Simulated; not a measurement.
# ZrB₂: electron bands

ZrB₂ in the hexagonal space group P6/mmm, with a = 3.170 Å and c = 3.533 Å. The bands below were computed with PBE and spin–orbit coupling (a plane-wave cutoff of 420 eV and 12 × 12 × 10 k-points). Dots are the computed points. Zero is the Fermi level.

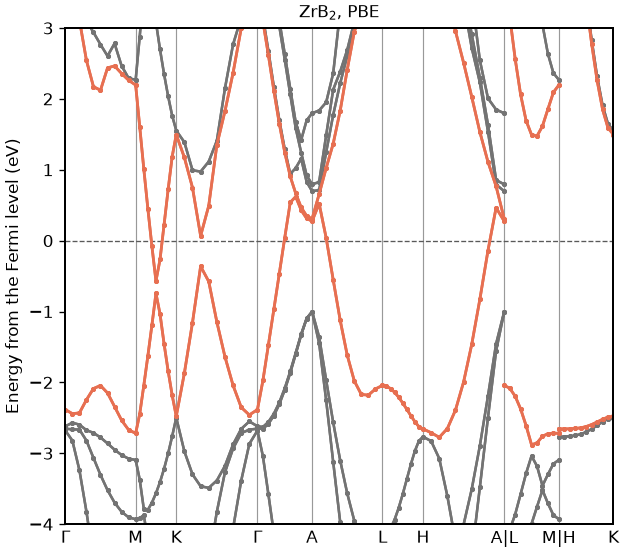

Two bands cross the Fermi level on these lines, each for both spins, so there is no gap. The lowest of them runs from −2.88 eV between M and L (about 50 % of the way from M) to 0.62 eV between A and Γ (about 30 % of the way from A). Another, higher up, runs from −0.57 eV between M and K (about 50 % of the way from M) to 4.05 eV at H.

The run (SCF, bands and DOS, PBE, spin-orbit, ZrB2, 3 atoms, k-mesh 12×12×10, cutoff 420 eV, dense mesh 24×24×18) took 34 s on 4 threads of Arm Neoverse V2, shared host.
